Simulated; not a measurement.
## Density-of-states calculation, with input and output: YbGaNi (part 1 of 2)

The run: density-of-states calculation of YbGaNi (disordered cell, 18 atoms in the cell). Method and program: DFT PBEsol, scalar-relativistic, plane waves, PAW, no spin polarisation.

The structure derives from a Materials Project entry. It belongs to a series of runs on one base structure; here: the glass on a finer mesh. Figures and captions count atoms from 1; the log counts them from 0 in places.

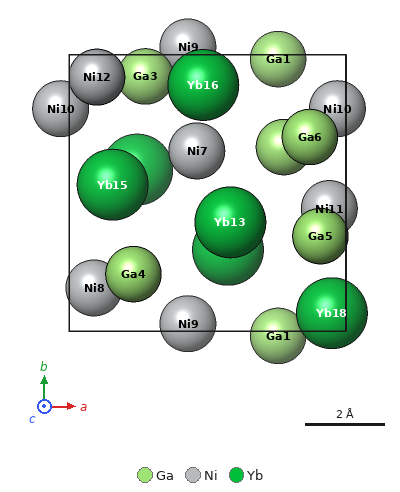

**Figure 1.** The structure (spheres-only view of the cell of the calculation, along the c axis; atoms are numbered from 1 in the order of the input). An atom can appear more than once, as a periodic image.

Input file
```yaml
crystal:
  lattice:
    - [7.0156610448, 0.0, 0.0]
    - [0.0, 7.0156610448, 0.0]
    - [0.0, 0.0, 7.0156610448]
  atoms:
    - { symbol: Ga, position: [0.7547082176, -0.016194686, 0.0454126336] }
    - { symbol: Ga, position: [0.7756686082, 0.6659250872, 0.4577443092] }
    - { symbol: Ga, position: [0.2752920581, 0.9212578552, 0.3149429265] }
    - { symbol: Ga, position: [0.231877977, 0.2070311449, 0.8368587095] }
    - { symbol: Ga, position: [0.9074454233, 0.3441632004, 0.9482027988] }
    - { symbol: Ga, position: [0.8694059296, 0.7024752156, 0.8237727783] }
    - { symbol: Ni, position: [0.4608159968, 0.6521157427, 0.3885124821] }
    - { symbol: Ni, position: [0.0891398635, 0.1570227257, 0.1687114506] }
    - { symbol: Ni, position: [0.4286398619, 0.0277519086, 0.04077596] }
    - { symbol: Ni, position: [0.9688643316, 0.8046131206, 0.2330389107] }
    - { symbol: Ni, position: [0.9397384015, 0.4439667289, 0.2769155809] }
    - { symbol: Ni, position: [0.0997503534, 0.9187764425, 0.9348660427] }
    - { symbol: Yb, position: [0.5822252575, 0.3941080183, 0.7202691145] }
    - { symbol: Yb, position: [0.5735448059, 0.2948530314, 0.2659940311] }
    - { symbol: Yb, position: [0.1566924422, 0.5301412139, 0.5675534061] }
    - { symbol: Yb, position: [0.4844012038, 0.8903066266, 0.6918271567] }
    - { symbol: Yb, position: [0.2458455975, 0.5846945656, 0.0593127626] }
    - { symbol: Yb, position: [0.9490304341, 0.0657814967, 0.547877082] }
basis:
  ecutwfc: 420
kpoints:
  mp_grid: { grid: [2, 2, 2] }
hamiltonian:
  xc: pbesol
scf:
  occupations: { method: gaussian, width: 0.05 }
  n_extra_bands: 126
output:
  forces: true
  stress: true
  eigenvalues: true
  populations: true
  dos: { projected: true, de: 0.05 }
  bader: true
  write_density: true
  write_potential: true
  elf: true
  volumetric_format: npy
```

Machine: 8 threads of Arm Neoverse V1, 24 GiB of memory available, shared host.

Command:
```bash
dft run input.yaml --threads 8 --pin off --max-ram 14336MiB --backend cpu --events-out ev --progress --plain --runs-dir out
```

Output
```
Yb: projections on atomic orbitals take those of the free atom [Kr 4d10] 4f14 5s2 5p6 5d0 6s2, of charge +0.00 (hamiltonian.pseudopotentials.projection_atoms); the dataset's partial waves leave at most 1.5e-4 of an orbital's norm unspanned inside its sphere
scf.n_extra_bands = 126 over 165 filled bands (N_el = 330.0): the run solves 291 bands
Engine: dft, aarch64-unknown-linux-gnu
Pseudopotentials: kind: paw
Pseudopotential: Ga, paw, valence charge 13, recommended cutoff 420 eV (normal), Ga.paw
Pseudopotential: Ni, paw, valence charge 18, recommended cutoff 420 eV (normal), Ni.paw
Pseudopotential: Yb, paw, valence charge 24, recommended cutoff 420 eV (normal), Yb.paw
Functional definition: PBEsol
  exchange = pbesol_x
  correlation = pbesol_c
Crystal: 18 atoms, lattice volume = 345.307 Å³
Basis set: ecut = 420 eV, 6763 PW (Γ), exchange–correlation on 96×96×96 points (8 copies of the dense FFT grid, shifted against one another)
Bands: 291, of which v1, the nominal top of the filled ones, is band 165 counted from 1 (164 counted from 0)
Symmetry: 1 space group operations
Space group: P1 (ITA 1), of the structure as read, at distance tolerance 7.0e-5 Å
k-points: 8
Non-local potential: Ga, projectors of the file, l = 0: 2, l = 1: 2, l = 2: 3, l = 3: 1
Non-local potential: Ni, projectors of the file, l = 0: 3, l = 1: 2, l = 2: 3, l = 3: 1
Non-local potential: Yb, projectors of the file, l = 0: 3, l = 1: 2, l = 2: 2, l = 3: 3
PAW form: soft (Blöchl's): semilocal exchange-correlation on the pseudo side does not see the compensation charge
PAW frozen core: Ga, regenerated for the run's functional, and the local potential with it (the file was generated under x = pbe(κ = 0.804, μ = 0.2195149727645171), c = pbe(β = 0.06672455060314922))
PAW frozen core: Ni, regenerated for the run's functional, and the local potential with it (the file was generated under x = pbe(κ = 0.804, μ = 0.2195149727645171), c = pbe(β = 0.06672455060314922))
PAW frozen core: Yb, regenerated for the run's functional, and the local potential with it (the file was generated under x = pbe(κ = 0.804, μ = 0.2195149727645171), c = pbe(β = 0.06672455060314922))
PAW one-centre angular grid: Ga, 590 points (default); XC on 64 Gauss nodes
PAW one-centre angular grid: Ni, 590 points (default); XC on 64 Gauss nodes
PAW one-centre angular grid: Yb, 590 points (default); XC on 64 Gauss nodes
Initial density: superposition of atomic densities (neutral atoms: chi_scale 0, normalization atom), corrected by the library's trained network
Initial wavefunctions: pseudopotential atomic-orbital guess
Functional: x = pbesol(κ = 0.804, μ = 0.12345679012345678), c = pbesol(β = 0.046)
SCF iter   1: F=—  HF=-139352.262924 eV  |F-HF|=—  |Δ(HF+E_count)|=         —  Δρ=2.76e-2  dr2=2.47e0  ethr=1.77e-3  ⟨swp⟩=5.2  Hψ=9942  notcnv=0  defer=719
preconditioner: auto → LDOS  [metal: Δε(μ)=0.022 eV  Ē_g=18.806 eV  σ=0.050 eV  W_gap=0.24  n_scr=122 (ndim 8)  ℏωp=32.8 eV  f_vac=0.014  D(μ)=21.12/eV (n_scr^D=202)  β→1.0]
SCF iter   2: F=—  HF=-139352.484496 eV  |F-HF|=—  |Δ(HF+E_count)|=   2.22e-1  Δρ=4.82e-2  dr2=6.46e0  ethr=7.49e-4  ⟨swp⟩=3.0  Hψ=4112  notcnv=0  defer=941  recentre
SCF iter   3: F=—  HF=-139352.179830 eV  |F-HF|=—  |Δ(HF+E_count)|=   3.05e-1  Δρ=1.74e-2  dr2=1.03e0  ethr=7.49e-4  ⟨swp⟩=3.0  Hψ=2155  notcnv=0  defer=941
SCF iter   4: F=—  HF=-139352.122039 eV  |F-HF|=—  |Δ(HF+E_count)|=   5.78e-2  Δρ=8.39e-3  dr2=2.56e-1  ethr=3.13e-4  ⟨swp⟩=2.0  Hψ=3397  notcnv=0  defer=943
SCF iter   5: F=—  HF=-139352.111465 eV  |F-HF|=—  |Δ(HF+E_count)|=   1.06e-2  Δρ=4.63e-3  dr2=8.52e-2  ethr=7.74e-5  ⟨swp⟩=2.0  Hψ=1918  notcnv=0  defer=943
SCF iter   6: F=—  HF=-139352.107753 eV  |F-HF|=—  |Δ(HF+E_count)|=   3.71e-3  Δρ=1.57e-3  dr2=1.09e-2  ethr=2.58e-5  ⟨swp⟩=1.5  Hψ=1476  notcnv=0  defer=943
SCF iter   7: F=—  HF=-139352.108076 eV  |F-HF|=—  |Δ(HF+E_count)|=   3.22e-4  Δρ=1.98e-3  dr2=1.51e-2  ethr=3.30e-6  ⟨swp⟩=2.1  Hψ=2082  notcnv=0  defer=943
SCF iter   8: F=—  HF=-139352.107575 eV  |F-HF|=—  |Δ(HF+E_count)|=   5.01e-4  Δρ=6.32e-4  dr2=1.72e-3  ethr=3.30e-6  ⟨swp⟩=1.1  Hψ=1386  notcnv=0  defer=943
SCF iter   9: F=—  HF=-139352.107562 eV  |F-HF|=—  |Δ(HF+E_count)|=   1.23e-5  Δρ=4.95e-4  dr2=1.07e-3  ethr=5.21e-7  ⟨swp⟩=1.5  Hψ=1486  notcnv=0  defer=943
SCF iter  10: F=—  HF=-139352.107527 eV  |F-HF|=—  |Δ(HF+E_count)|=   3.51e-5  Δρ=1.91e-4  dr2=1.60e-4  ethr=3.26e-7  ⟨swp⟩=1.8  Hψ=1715  notcnv=0  defer=943
SCF iter  11: F=—  HF=-139352.107508 eV  |F-HF|=—  |Δ(HF+E_count)|=   1.94e-5  Δρ=7.59e-5  dr2=2.53e-5  ethr=4.84e-8  ⟨swp⟩=2.0  Hψ=1890  notcnv=0  defer=943
SCF iter  12: F=—  HF=-139352.107920 eV  |F-HF|=—  |Δ(HF+E_count)|=   4.12e-4  Δρ=9.36e-5  dr2=3.55e-5  ethr=7.67e-9  ⟨swp⟩=1.9  Hψ=1886  notcnv=0  defer=943
SCF iter  13: F=—  HF=-139352.107920 eV  |F-HF|=—  |Δ(HF+E_count)|=   6.10e-7  Δρ=6.83e-5  dr2=1.72e-5  ethr=7.67e-9  ⟨swp⟩=1.9  Hψ=1655  notcnv=0  defer=943
SCF iter  14: F=—  HF=-139352.107919 eV  |F-HF|=—  |Δ(HF+E_count)|=   5.12e-7  Δρ=4.20e-5  dr2=8.52e-6  ethr=5.22e-9  ⟨swp⟩=1.1  Hψ=1516  notcnv=0  defer=943
SCF iter  15: F=—  HF=-139352.107919 eV  |F-HF|=—  |Δ(HF+E_count)|=   2.35e-7  Δρ=2.04e-5  dr2=2.15e-6  ethr=2.58e-9  ⟨swp⟩=1.1  Hψ=1386  notcnv=0  defer=943
SCF iter  16: F=—  HF=-139352.107919 eV  |F-HF|=—  |Δ(HF+E_count)|=   6.40e-8  Δρ=1.05e-5  dr2=5.86e-7  ethr=6.52e-10  ⟨swp⟩=1.8  Hψ=1576  notcnv=0  defer=943
SCF iter  17: F=—  HF=-139352.107919 eV  |F-HF|=—  |Δ(HF+E_count)|=   2.23e-8  Δρ=6.44e-6  dr2=2.15e-7  ethr=1.78e-10  ⟨swp⟩=1.8  Hψ=1605  notcnv=0  defer=943
SCF iter  18: F=—  HF=-139352.107919 eV  |F-HF|=—  |Δ(HF+E_count)|=   6.00e-9  Δρ=6.01e-6  dr2=1.37e-7  ethr=3.03e-11  ⟨swp⟩=19.9  Hψ=23962  notcnv=0
SCF iter  19: F=-139352.107919 eV  HF=-139352.107919 eV  |F-HF|=6.44e-8  |Δ(HF+E_count)|=   5.30e-9  Δρ=3.46e-6  dr2=5.32e-8  ethr=3.03e-11  ⟨swp⟩=9.0  Hψ=12718  notcnv=0
SCF 1 converged in 19 iterations: F = -139352.107919 eV  dr2 = 5.32e-8
  greatest PAW one-centre occupation: 1.001 electrons in one spin orbital (limit 2), on the Ni atom at site 6 (counted from 0), in its partial waves of l = 1
```

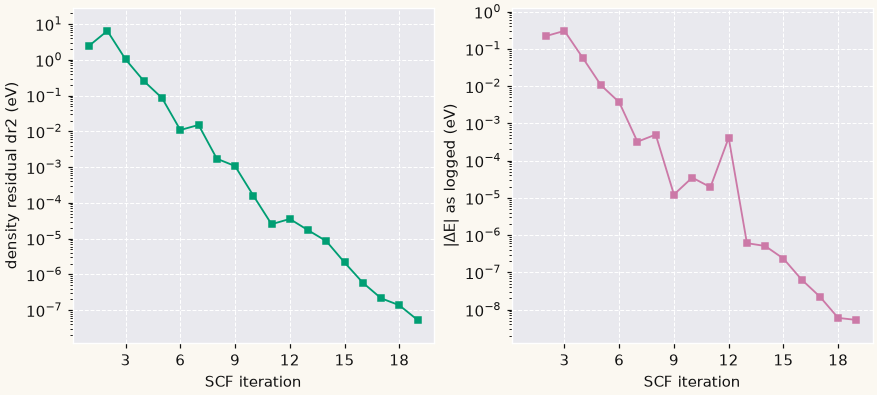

**Figure 2.** Convergence of the self-consistent field: density residual dr2 and size of the energy change against the SCF iteration. The residual comes down, with one marked jump up, by a factor of about 2.5, at step 2.

```
SCF converged after 19 iterations
Free energy (F): -139352.107919 eV
Harris-Foulkes:  -139352.107919 eV  (|F-HF|=6.44e-8)
Internal energy: -139352.080285 eV  (E = F + TS)
E sigma→0 (E₀):  -139352.094102 eV
Entropy (-TS):   -0.027634 eV (-1.535 meV/atom)
Fermi energy:    13.005904 eV
--- Per-component energies (eV) ---
  E_band       = -1821.968829
  E_kinetic    = 4577.318463
  E_local      = -73181.316650  (includes V_loc(G=0)·N_el)
  E_nonlocal   = 9649.806169
  E_hartree    = 32128.964999
  E_xc         = -1911.586119
  E_vxc        = -2248.321549  (∫ρ·V_xc dr)
  E_paw        = -64657.281492  (= ΣΔE_a)
  E_vpaw       = -4877.399067  (= ΣTr[D̂ρ^β])
  E_aug_tail   = 0.002139  (compensation charges beyond the density's cutoff)
  E_ewald      = -45971.124558
  E_core_change = 13.136764  (= ΣΔE_core)
  E_smearing   = -0.027634  (= −TS)
  E_closure    = 0.000000  (closes the sum)
  Σ components = -139352.107919   (vs F -139352.107919, Δ=0.00e0)
--- Forces (eV/Å), atoms counted from 1 ---
  atom   1  Ga     0.36136622     0.10724693    -0.14069047
  atom   2  Ga    -0.05444812    -0.07282256     0.30003288
  atom   3  Ga     0.21832320     0.08147136     0.19095072
  atom   4  Ga     0.22147851     0.22003032     0.09298473
  atom   5  Ga     0.02648062     0.13544479     0.09353820
  atom   6  Ga     0.06199791    -0.16297233     0.44435824
  atom   7  Ni    -0.21277233     0.17786741    -0.16971642
  atom   8  Ni    -0.19562989     0.20497425     0.13006533
  atom   9  Ni    -0.27117025     0.07243268    -0.09085429
  atom  10  Ni     0.14146808    -0.21496247    -0.04733509
  atom  11  Ni    -0.06701615    -0.19873254    -0.10896093
  atom  12  Ni     0.11952446    -0.48244776    -0.37423714
  atom  13  Yb     0.16120059     0.07425469     0.07512383
  atom  14  Yb     0.00005425    -0.15736887    -0.15026116
  atom  15  Yb    -0.22028503     0.12138848    -0.15616420
  atom  16  Yb    -0.20976192     0.01393421     0.07263218
  atom  17  Yb    -0.09118018     0.04505465    -0.11127089
  atom  18  Yb     0.01036765     0.03520516    -0.05019321
  max |Σ_I F_I| component: 2.38e-6 eV/Å
--- Stress (GPa, compression-positive) ---
        2.137098      -1.487452       0.346026
       -1.487452       0.026809       1.456943
        0.346026       1.456943       0.992289
  P = ⅓ Tr σ = 1.0521 GPa (10.521 kbar)
--- Band table (eV; the first three rows and the last of 8) ---
  k-point 0: bands = ["-89.7045", "-89.6890", "-89.6737", "-89.6604", "-89.6409", "-89.5255", "-50.3816", "-50.3540", "-50.3533", "-50.2916", ... 81 levels left out ..., "10.2611", "10.2883", "10.3912", "10.4929", "10.5422", "10.6277", "10.7144", "10.8181", "10.8501", "10.9465", "11.0011", "11.0284", "11.0694", "11.1275", "11.2166", "11.2762", "11.2822", "11.3266", "11.4205", "11.4540", "11.4941", "11.5323", "11.6161", "11.6528", "11.7450", "11.8378", "11.8738", "12.0077", "12.0799",
      "12.1079", "12.1900", "12.4472", "12.5092", "12.5337", "12.5387", "12.5565", "12.5610", "12.5623", "12.5638", "12.5803", "12.5921", "12.5983", "12.6057", "12.6129", "12.6192", "12.6255", "12.6273", "12.6292", "12.6329", "12.6385", "12.6439", "12.6513", "12.6521", "12.6549", "12.6577", "12.6646", "12.6669", "12.6732", "12.6742", "12.6772", "12.6851", "12.6873", "12.6925", "12.6959", "12.7010", "12.7021", "12.7137", "12.7219", "12.7293",
      "12.7370", "12.7438", "12.7530", "12.7718", "12.8131", "12.8951", "13.1955", "13.2458", "13.4814", "13.6617", "14.0231", "14.3027", "14.3679", "14.6882", "14.8601", "15.2080", "15.2939", "15.5045", "15.5981", "15.9637", "16.0749", "16.2879", "16.5639", "16.7651", "16.8844", "16.9563", "17.2574", "17.2932", "17.4632", "17.6888", "17.8318", "17.9771", "18.1550", "18.2948", "18.4852", "18.7088", "18.8460", "18.9468", "19.2262", "19.3125",
      "19.5513", "19.7525", "19.8378", "19.9552", "20.0275", "20.3173", "20.4609", "20.7120", "20.8495", "20.9632", "21.0450", "21.1751", "21.4799", "21.7263", "21.7856", "21.9667", "22.1361", "22.6268", "22.7713", "22.8978", "23.0143", "23.0421", "23.5341", "23.6465", "23.9100", "24.0687", "24.2778", "24.6331", "24.6878", "24.8534", "24.9953", "25.1653", "25.2414", "25.3988", "25.7251", "25.9223", "26.0304", "26.1707", "26.2854", "26.4199",
      "26.6592", "26.9036", "27.0008", "27.2800", "27.5514", "27.7508", "27.8533", "28.0468", "28.0989", "28.3988", "28.6676", "28.9631", "29.0661", "29.2486", "29.3475", "29.4627", "29.7565", "29.9230", "30.3957", "30.5043", "30.5619", "31.0164", "31.1775", "31.4297", "31.5092", "31.5474", "31.6383", "31.8693", "32.0553", "32.1827", "32.2605", "32.6778", "32.7009", "32.8026", "32.9071", "32.9557", "33.2235", "33.3637", "33.4654", "33.5027",
      "33.7203", "33.8535", "34.0999", "34.2484", "34.3569", "34.4869", "34.5608", "34.5958", "35.0125", "35.0468", "35.1788"]
```

Run time: the PBEsol single point behind this (18 atoms in its input) took 51 s of wall time on 8 threads of Arm Neoverse V1. The machine was shared, so the time is rough. The program was a development build.
